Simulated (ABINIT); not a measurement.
# BaO (Fm-3m): G0W0 in ABINIT against the screening cutoff in the self-energy, part 2 of 2

Aim: move the screening cutoff in the self-energy of a G0W0 run on BaO (Fm-3m) over a wide range.

ABINIT 10.8.3; PBE and many-body steps on it, plane waves. Known limits of the many-body steps: not at the basis limit; no spin-orbit coupling.

So far. Step 2 (Screening, 6×6×6 mesh, 275 bands, screening to 272.1 eV): Local fields lower ε∞ by 11 %. Step 5 (3.5 Ha): The gap on the mesh goes from 1.94 eV to 2.95 eV, a correction of +1.01 eV.

The database entry behind the starting cell differs from later determinations by our own check (about 0.7 % short), so it need not match the best structure at ambient conditions.

## 6. 5 Ha

Level of this step: G0W0 on PBE, plane waves, norm-conserving pseudopotentials (ABINIT).

Contents of run.abi:

```
acell 3*1.0 Angstrom
rprim 
  -0.000000000000 2.750000000000 2.750000000000
  2.750000000000 -0.000000000000 2.750000000000
  2.750000000000 2.750000000000 -0.000000000000
ntypat 2
znucl 56 8
natom 2
typat 1 2
xred 
  0.000000000000 0.000000000000 0.000000000000
  0.500000000000 0.500000000000 0.500000000000
pp_dirpath "pseudos"
pseudos "Ba.upf, O.upf"
ecut 36
ngkpt 6 6 6
nshiftk 1
shiftk 0 0 0
kptopt 1
chksymbreak 0
istwfk *1
occopt 1
irdwfk 1
optdriver 4
nband 275
gwcalctyp 0
ecutsigx 36
symsigma 1
nkptgw 2
kptgw 
  0.5000000000 0.5000000000 0.0000000000
  0.0000000000 0.0000000000 0.0000000000
bdgw 
  6 10
  6 12
ecuteps 5
irdscr 1
ppmodel 1
indata_prefix "in"
outdata_prefix "out"
tmpdata_prefix "tmp"
```

On the command line:

```sh
$ OMP_NUM_THREADS=1 mpirun -n 8 abinit run.abi > log
```

The log of the run:

```text
.Version 10.8.3 of ABINIT. v10.8.2 released Aug 2026.

 Symmetries : space group Fm -3 m (#225); Bravais cF (face-center cubic)
[... echo of the input left out ...]
== DATASET  1 ==================================================================
-   mpi_nproc: 8, omp_nthreads: 1 (-1 if OMP is not activated)

--- !DatasetInfo
iteration_state: {dtset: 1, }
dimensions: {natom: 2, nkpt: 16, mband: 275, nsppol: 1, nspinor: 1, nspden: 1, mpw: 2914, }
cutoff_energies: {ecut:  36.0, pawecutdg:  -1.0, }
[...]
Band     E0 <VxcDFT>   SigX SigC(E0)      Z dSigC/dE  Sig(E)    E-E0       E
[...]
11  10.476  -9.827  -4.987  -4.147   0.841  -0.189  -9.245   0.582  11.058
       12  10.476  -9.827  -4.987  -4.147   0.841  -0.189  -9.245   0.582  11.058

== END DATASET(S) ==============================================================
================================================================================

 -outvars: echo values of variables after computation  --------
           etotal      0.0000000000E+00
            nband         275
             nkpt          16
          spgroup         225
 [... the other variables as echoed above ...]

 Calculation completed.
```

The job ended after 16 s (8 MPI ranks of Intel Xeon Platinum 8488C (Sapphire Rapids), shared host; peak memory 2.6 GiB; 2.1 min of CPU time).

Numbers from this step:

```yaml
g0w0_gap_on_the_points_computed: 2.99 eV
starting_gap_on_the_mesh: 1.938 eV
k_of_the_valence_top: 0.5, 0.5, 0
k_of_the_conduction_bottom: 0.5, 0.5, 0
least_direct_g0w0_gap_on_the_computed_points: 2.99 eV
```

Against the run before, the gap moves by +0.041 eV.

## 7. 7.5 Ha

Changes to run.abi since step 6:

```diff
@@ -35,3 +35,3 @@
   6 12
-ecuteps 5
+ecuteps 7.5
 irdscr 1
```

The log of the run:

```text
.Version 10.8.3 of ABINIT. v10.8.2 released Aug 2026.

 Symmetries : space group Fm -3 m (#225); Bravais cF (face-center cubic)
[... echo of the input left out ...]
== DATASET  1 ==================================================================
-   mpi_nproc: 8, omp_nthreads: 1 (-1 if OMP is not activated)

--- !DatasetInfo
iteration_state: {dtset: 1, }
dimensions: {natom: 2, nkpt: 16, mband: 275, nsppol: 1, nspinor: 1, nspden: 1, mpw: 2914, }
cutoff_energies: {ecut:  36.0, pawecutdg:  -1.0, }
[...]
Band     E0 <VxcDFT>   SigX SigC(E0)      Z dSigC/dE  Sig(E)    E-E0       E
[...]
11  10.476  -9.827  -4.987  -4.163   0.840  -0.190  -9.258   0.569  11.045
       12  10.476  -9.827  -4.987  -4.163   0.840  -0.190  -9.258   0.569  11.045

== END DATASET(S) ==============================================================
================================================================================

 -outvars: echo values of variables after computation  --------
           etotal      0.0000000000E+00
            nband         275
             nkpt          16
          spgroup         225
 [... the other variables as echoed above ...]

 Calculation completed.
```

The job ended after 33 s (8 MPI ranks; peak memory 3.6 GiB).

This step gave:

```yaml
g0w0_gap_on_the_points_computed: 3.026 eV
starting_gap_on_the_mesh: 1.938 eV
k_of_the_valence_top: 0.5, 0.5, 0
k_of_the_conduction_bottom: 0.5, 0.5, 0
least_direct_g0w0_gap_on_the_computed_points: 3.026 eV
```

Against the run before, the gap moves by +0.036 eV.

## 8. 10 Ha

Changes to run.abi since step 7:

```diff
@@ -35,3 +35,3 @@
   6 12
-ecuteps 7.5
+ecuteps 10
 irdscr 1
```

The log of the run:

```text
.Version 10.8.3 of ABINIT. v10.8.2 released Aug 2026.

 Symmetries : space group Fm -3 m (#225); Bravais cF (face-center cubic)
[... echo of the input left out ...]
== DATASET  1 ==================================================================
-   mpi_nproc: 8, omp_nthreads: 1 (-1 if OMP is not activated)

--- !DatasetInfo
iteration_state: {dtset: 1, }
dimensions: {natom: 2, nkpt: 16, mband: 275, nsppol: 1, nspinor: 1, nspden: 1, mpw: 2914, }
cutoff_energies: {ecut:  36.0, pawecutdg:  -1.0, }
[...]
Band     E0 <VxcDFT>   SigX SigC(E0)      Z dSigC/dE  Sig(E)    E-E0       E
[...]
11  10.476  -9.827  -4.987  -4.167   0.840  -0.190  -9.262   0.565  11.041
       12  10.476  -9.827  -4.987  -4.167   0.840  -0.190  -9.262   0.565  11.041

== END DATASET(S) ==============================================================
================================================================================

 -outvars: echo values of variables after computation  --------
           etotal      0.0000000000E+00
            nband         275
             nkpt          16
          spgroup         225
 [... the other variables as echoed above ...]

 Calculation completed.
```

Run time: 71 s. Hardware: 8 MPI ranks; peak memory 4.3 GiB.

This step gave:

| Quantity | Value |
| --- | --- |
| G0W0 gap on the points computed | 3.039 eV |
| starting gap on the mesh | 1.938 eV |
| k of the valence top | 0.5, 0.5, 0 |
| k of the conduction bottom | 0.5, 0.5, 0 |
| least direct G0W0 gap on the computed points | 3.039 eV |

Against the run before, the gap moves by +0.013 eV.

## 9. The runs together

Times are wall times on 8 MPI ranks of Intel Xeon Platinum 8488C (Sapphire Rapids), shared host, good to a factor of about two. A run's time includes the screening step that it read.

```csv
run,mesh,bands,screening cutoff (eV),DFT gap (eV),gap on the mesh (eV),direct (eV),ε∞ used,time
1 Ha,6×6×6,275,27.2,1.938,3.425,3.425,4.01,4 min
2 Ha,6×6×6,275,54.4,1.938,3.153,3.153,4.01,4 min
3.5 Ha,6×6×6,275,95.2,1.938,2.949,2.949,4.01,4.1 min
5 Ha,6×6×6,275,136.1,1.938,2.990,2.990,4.01,4.2 min
7.5 Ha,6×6×6,275,204.1,1.938,3.026,3.026,4.01,4.5 min
10 Ha,6×6×6,275,272.1,1.938,3.039,3.039,4.01,5.1 min
```

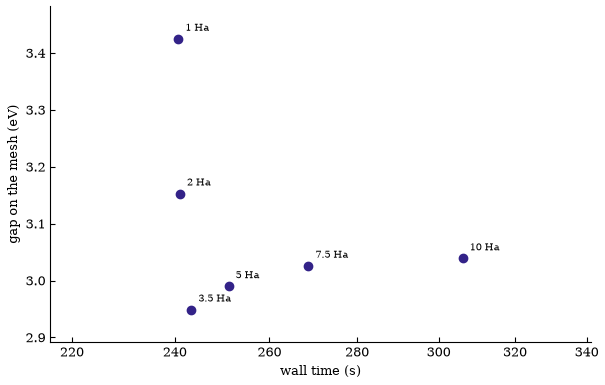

Result against wall time.

## 10. Summary of results

```yaml
1_ha: 3.425 eV
2_ha: 3.153 eV
3p5_ha: 2.949 eV
5_ha: 2.990 eV
7p5_ha: 3.026 eV
10_ha: 3.039 eV
known_limits: not at the basis limit; no spin-orbit coupling
```

What this shows: The setting moved: screening cutoff in the self-energy. From 1 Ha to 10 Ha the gap moves by −0.39 eV, not steadily: it passes through 2.95 eV. The last step still moves it by +0.013 eV. Bands and screening cutoff are coupled, so a series along one setting does not show full convergence. Bands and cutoff are finite, so the gap is not at the basis limit. The miss can reach some tenths of an eV and take either sign; the mesh is an error of its own. In the G0W0 runs levels were corrected at 2 k points alone, so a gap called «on the mesh» is the least over those, and an edge elsewhere would be missed. The many-body steps are scalar-relativistic: spin-orbit coupling is not in them.

[Paths, hosts, dates, memory and timing lines, banners, echoed tables and standing remarks are left out of the program output.]

[Logs are printed without paths, hosts, clocks, repeated set-up lines and the standing remarks that a program may print on its own settings, such as how far it seeks lower states.]

[Runs of the session that timed out or met a known fault of the program may be left out.]

[Hosts, paths, dates, database ids (printed as entryN), source tags and the programs' standing remarks are cut or masked in the printed files.]

[G0W0 gaps are taken among the corrected bands and points alone; a level outside them can change the order at an edge.]

[Where the unnamed code stands beside ABINIT at settings called matched, ABINIT's density can come from a denser mesh and the files from another edition; pairs whose starting gaps differed by over 0.03 eV were left out, so agreement reads better than it is.]
